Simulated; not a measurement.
## CaF2 (Fluorite): band gap by G0W0 on PBE

How far does one-shot GW move the PBE gap of CaF2 (Fluorite)?

Main program and level: unnamed code; PBE, then G0W0 on it, plane waves, PAW.

## (1) The structure

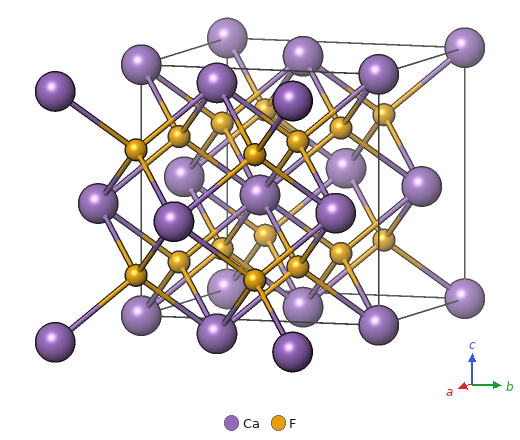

The starting structure, seen slightly off an axis (calcium purple, fluorine orange). 2×1×1 cells are drawn. This picture shows the conventional cell, with its axes. Some periodic images of atoms are drawn too.

The cell and positions come from the Crystallography Open Database and are kept as given unless a step says otherwise. The default PAW set here is soft_2. Its files were made with PBE.

## (2) Bands along the symmetry lines

Levels along a band path and on the mesh show where this functional puts the band edges.

This step: DFT, PBE, plane waves, PAW.

input.yaml reads:

```yaml
crystal:
  lattice:
    - [0.0, 2.731, 2.731]
    - [2.731, 0.0, 2.731]
    - [2.731, 2.731, 0.0]
  atoms:
    - { symbol: Ca, position: [0.0, 0.0, 0.0] }
    - { symbol: F, position: [0.25, 0.25, 0.25] }
    - { symbol: F, position: [0.75, 0.75, 0.75] }
kpoints:
  mp_grid: { grid: [8, 8, 8] }
  band_path:
    path:
      - [[0.0, 0.0, 0.0], [0.5, 0.0, 0.5], [0.625, 0.25, 0.625]]
      - [[0.375, 0.375, 0.75], [0.0, 0.0, 0.0], [0.5, 0.5, 0.5], [0.5, 0.25, 0.75], [0.5, 0.0, 0.5]]
    npoints: 10
hamiltonian:
  xc: pbe
scf:
  occupations: { method: fermi_dirac, width: 0.02 }
  n_extra_bands: 5
output:
  eigenvalues: true
  forces: true
  stress: true
  write_density: true
  write_potential: true
  elf: true
  volumetric_format: npy
```

Launch:

```console
$ dft run input.yaml --threads 3 --pin off --max-ram 92160MiB --backend cuda --events-out ev --progress --plain --runs-dir out --devices 1 --max-vram 13GiB  # rebuilt from the run's record
```

Numbers of over 12 decimals in the logs are rounded to 6 here.

The log of the run:

```text
scf.n_extra_bands = 5 over 12 filled bands (N_el = 24.0): the run solves 17 bands
GPUs: using 1 of 1 available (devices: 1).
Engine: dft, x86_64-unknown-linux-gnu
Pseudopotentials: kind: paw
Pseudopotential: Ca, paw, valence charge 10, recommended cutoff 420 eV (normal), Ca.paw
Pseudopotential: F, paw, valence charge 7, recommended cutoff 420 eV (normal), F.paw
Functional definition: PBE
  parameter kappa = 0.804
  parameter beta = 0.066725
  exchange = pbe_x(kappa = kappa, mu = beta*pi^2/3)
  correlation = pbe_c(beta = beta)
device memory: the entry about to start is reckoned to put 0.8 GiB on a device that reports 71.9 GiB free (of which the cap on the GPU budget leaves the run 13.0 GiB)
GPU FFT provider: cuFFT
GPU libraries: cuBLAS 13.8.2, cuFFT 12.4.0, cuSOLVER 12.3.4
Crystal: 3 atoms, lattice volume = 40.738 Å³
Basis set: ecut = 420 eV, 821 PW (Γ), exchange–correlation on 54×54×54 points (8 copies of the dense FFT grid, shifted against one another)
Bands: 17, of which v1, the nominal top of the filled ones, is band 12 counted from 1 (11 counted from 0)
Symmetry: 48 space group operations
Space group: Fm-3m (ITA 225), of the structure as read, at distance tolerance 3.4e-5 Å
k-points: 29 of 512
Non-local potential: Ca, projectors of the file, l = 0: 3, l = 1: 2, l = 2: 2
Non-local potential: F, projectors of the file, l = 0: 2, l = 1: 2, l = 2: 1
PAW form: soft (Blöchl's): semilocal exchange-correlation on the pseudo side does not see the compensation charge
PAW one-centre angular grid: Ca, 110 points (default); XC on 64 Gauss nodes
PAW one-centre angular grid: F, 110 points (default); XC on 64 Gauss nodes
Initial density: superposition of atomic densities (neutral atoms: chi_scale 0, normalization atom), corrected by the library's trained network
Initial wavefunctions: pseudopotential atomic-orbital guess
GPU buffer pool allocated for 19683 grid points (all kernels)
GPU transforms: local potential and band sums: pruned to the plane-wave sphere, on 25×25×25
Functional: x = pbe(κ = 0.804, μ = 0.219515), c = pbe(β = 0.066725)
SCF iter   1: F=—  HF=-3439.803198 eV  |F-HF|=—  |Δ(HF+E_count)|=         —  Δρ=5.81e-4  dr2=4.37e-5  ethr=1.77e-3  ⟨swp⟩=7.4  Hψ=3061  notcnv=0
preconditioner: auto → none  [insulator: Δε(μ)=7.307 eV  Ē_g=18.698 eV  σ=0.020 eV  W_gap=1.00  n_scr=14 (ndim 8)  ℏωp=27.3 eV  f_vac=0.118  D(μ)=0.00/eV (n_scr^D=0)  ε∞_Penn≈3.1]
SCF iter   2: F=—  HF=-3439.803347 eV  |F-HF|=—  |Δ(HF+E_count)|=   1.50e-4  Δρ=4.80e-4  dr2=5.91e-5  ethr=1.82e-7  ⟨swp⟩=3.4  Hψ=1332  notcnv=0
SCF iter   3: F=—  HF=-3439.803371 eV  |F-HF|=—  |Δ(HF+E_count)|=   2.36e-5  Δρ=1.84e-4  dr2=4.76e-6  ethr=1.82e-7  ⟨swp⟩=2.0  Hψ=638  notcnv=0  defer=3
SCF iter   4: F=—  HF=-3439.803423 eV  |F-HF|=—  |Δ(HF+E_count)|=   5.16e-5  Δρ=1.11e-4  dr2=3.93e-6  ethr=1.98e-8  ⟨swp⟩=2.0  Hψ=793  notcnv=0  defer=3
SCF iter   5: F=—  HF=-3439.803422 eV  |F-HF|=—  |Δ(HF+E_count)|=   8.47e-7  Δρ=5.84e-5  dr2=1.09e-6  ethr=1.64e-8  ⟨swp⟩=2.0  Hψ=638  notcnv=0  defer=3
SCF iter   6: F=—  HF=-3439.803421 eV  |F-HF|=—  |Δ(HF+E_count)|=   2.77e-7  Δρ=2.27e-5  dr2=1.70e-7  ethr=4.55e-9  ⟨swp⟩=2.2  Hψ=579  notcnv=0  defer=3
SCF iter   7: F=-3439.803421 eV  HF=-3439.803421 eV  |F-HF|=1.34e-8  |Δ(HF+E_count)|=   4.74e-8  Δρ=6.86e-6  dr2=1.54e-8  ethr=4.17e-10  ⟨swp⟩=11.1  Hψ=3407  notcnv=0
SCF 1 converged in 7 iterations: F = -3439.803421 eV  dr2 = 1.54e-8
  greatest PAW one-centre occupation: 0.995 electrons in one spin orbital (limit 2), on the Ca atom at site 0 (counted from 0), in its partial waves of l = 0
device memory: the entry about to start is reckoned to put 0.9 GiB on a device that reports 72.5 GiB free (of which the cap on the GPU budget leaves the run 13.0 GiB)
NSCF: frozen V_eff on 62 k-points, pencils in batches of 32, up to order 76
SCF converged after 7 iterations
Free energy (F): -3439.803421 eV
Harris-Foulkes:  -3439.803421 eV  (|F-HF|=1.34e-8)
Internal energy: -3439.803421 eV  (E = F + TS)
E sigma→0 (E₀):  -3439.803421 eV
Fermi energy:    6.992887 eV
--- Per-component energies (eV) ---
  E_band       = -186.474371
  E_kinetic    = 694.020006
  E_local      = -1788.711788  (includes V_loc(G=0)·N_el)
  E_nonlocal   = 210.140159
  E_hartree    = 636.789095
  E_xc         = -299.060004
  E_vxc        = -378.627907  (∫ρ·V_xc dr)
  E_paw        = -1259.594634  (= ΣΔE_a)
  E_vpaw       = -196.873004  (= ΣTr[D̂ρ^β])
  E_aug_tail   = 0.004108  (compensation charges beyond the density's cutoff)
  E_ewald      = -1633.390363
  E_smearing   = -0.000000  (= −TS)
  E_closure    = 0.000000  (closes the sum)
  Σ components = -3439.803421   (vs F -3439.803421, Δ=0.00e0)
--- Forces (eV/Å), atoms counted from 1 ---
  atom   1  Ca     0.00000000     0.00000000    -0.00000000
  atom   2  F      0.00000000     0.00000000     0.00000000
  atom   3  F      0.00000000    -0.00000000    -0.00000000
  max |Σ_I F_I| component: 8.10e-18 eV/Å
--- Stress (GPa, compression-positive) ---
        2.204717      -0.000000      -0.000000
       -0.000000       2.204717       0.000000
       -0.000000      -0.000000       2.204717
  P = ⅓ Tr σ = 2.2047 GPa (22.047 kbar)
--- Band table (eV; the first three rows and the last of 29) ---
  k-point 0: bands = [... 8 lower, 1.2228, 3.0718, 3.0718, 3.0718, 10.6271, 12.4974, 12.4974, 14.5514, ... 1 higher]
  k-point 1: bands = [... 8 lower, 1.3499, 2.8912, 3.0000, 3.0000, 11.0263, 12.5299, 12.5299, 14.4030, ... 1 higher]
  k-point 2: bands = [... 8 lower, 1.6497, 2.5138, 2.8182, 2.8182, 11.9287, 12.6070, 12.6070, 14.1677, ... 1 higher]
  k-point 28: bands = [... 8 lower, 2.2863, 2.2863, 3.0491, 3.2362, 11.7757, 13.0746, 13.2621, 13.2621, ... 1 higher]
```

Elapsed: 4.5 s, on 1 × NVIDIA H100 80GB HBM3 (shared by 6 runs) with 3 threads of AMD EPYC 7R13 (Zen 3), shared host; peak memory 0.92 GiB; 2.6 s of CPU time.

Numbers from this step:

```
pressure             : 2.205 GPa
filled bands         : 12
gap                  : 7.301 eV
valence top at       : X
conduction bottom at : Γ
least direct gap     : 7.555 eV
```

Over mesh and path the gap is 7.301 eV, from k = (0.500, 0.000, 0.500) to k = Γ. The least direct gap found is 7.555 eV, at k = Γ.

The electronic bands at the labelled points (eV, zero at the top of the highest nominally filled band):

```
    point  band 9  band 10  band 11  band 12  band 13  band 14  band 15  band 16
        Γ   -2.10    -0.25    -0.25    -0.25     7.30     9.17     9.17    11.23
        X   -1.65    -0.36    -0.36     0.00     8.13     9.52    10.08    10.87
        U   -1.50    -0.64    -0.44    -0.10     8.38     9.71     9.81    10.34
jump to K   -1.50    -0.64    -0.44    -0.10     8.38     9.71     9.81    10.34
        Γ   -2.10    -0.25    -0.25    -0.25     7.30     9.17     9.17    11.23
        L   -1.28    -1.24    -0.83    -0.83     9.39     9.39     9.75    10.74
        W   -1.04    -1.04    -0.28    -0.09     8.45     9.75     9.94     9.94
        X   -1.65    -0.36    -0.36     0.00     8.13     9.52    10.08    10.87
```

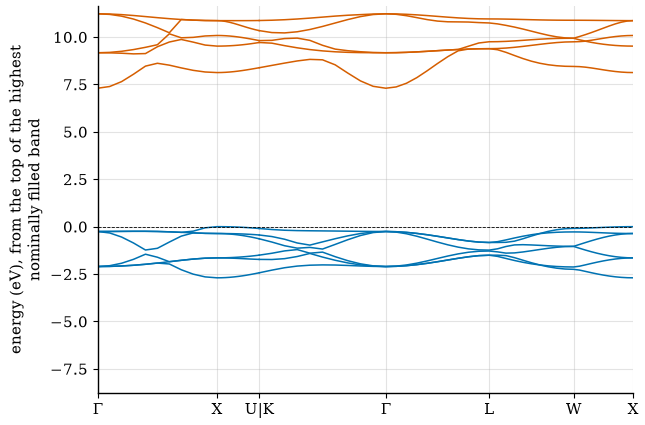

Electronic bands along the path; lines of filled and empty bands in two colours.

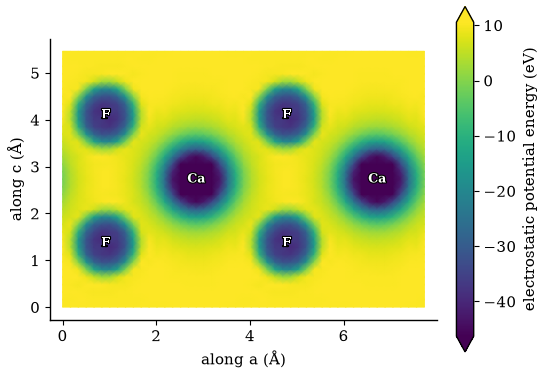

Electrostatic potential energy in the ac plane of a cell with a along [110], b along [-110] and c along [001] of the cube at fractional y = 0.000, with atoms of Ca and F within 0.2 Å of it. With pseudopotentials it is smooth inside the atoms' cores, unlike the true potential. The map starts off the cell's origin, so that atoms lie inside it.

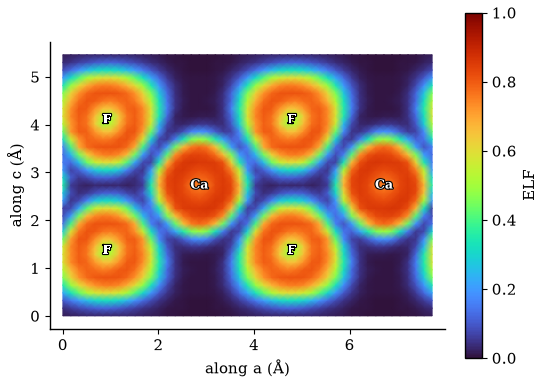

ELF in the ac plane of a cell with a along [110], b along [-110] and c along [001] of the cube at fractional y = 0.000, with atoms of Ca and F within 0.2 Å of it. It is the smooth field of the valence electrons, not physical close to the nuclei. The map starts off the cell's origin, so that atoms lie inside it.

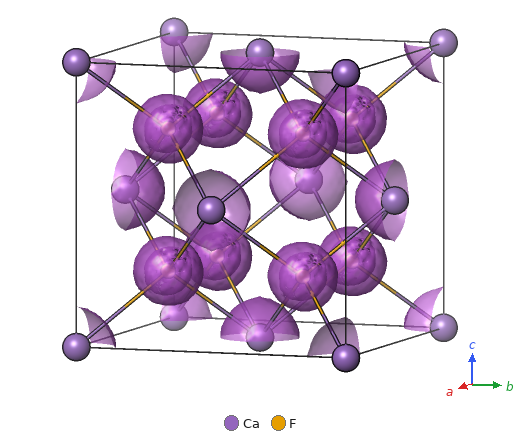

Surface of ELF = 0.79.

(Continued in part 2 of 2.)

[Paths, hosts, dates, memory and timing lines, banners, echoed tables and standing remarks are left out of the program output.]

[Logs are printed without paths, hosts, clocks, repeated set-up lines and the standing remarks that a program may print on its own settings, such as how far it seeks lower states.]

[Runs of the session that timed out or met a known fault of the program may be left out.]

[Cells called generated may have been cut or substituted from an entry of the Crystallography Open Database or the Materials Project.]

[Hosts, paths, dates, database ids (printed as entryN), source tags and the programs' standing remarks are cut or masked in the printed files.]

[Where an RPA ε∞ is given, it is that of the G0W0 mesh and is not shown converged in it. Names of k-points follow the symmetry that the program found, which can be lower than the space group named. Band edges on a path are those of the sampled points; other points can move an edge, and change direct to indirect where valleys lie close.]

[Hybrid gaps are those of their k-mesh and are not shown converged in it.]
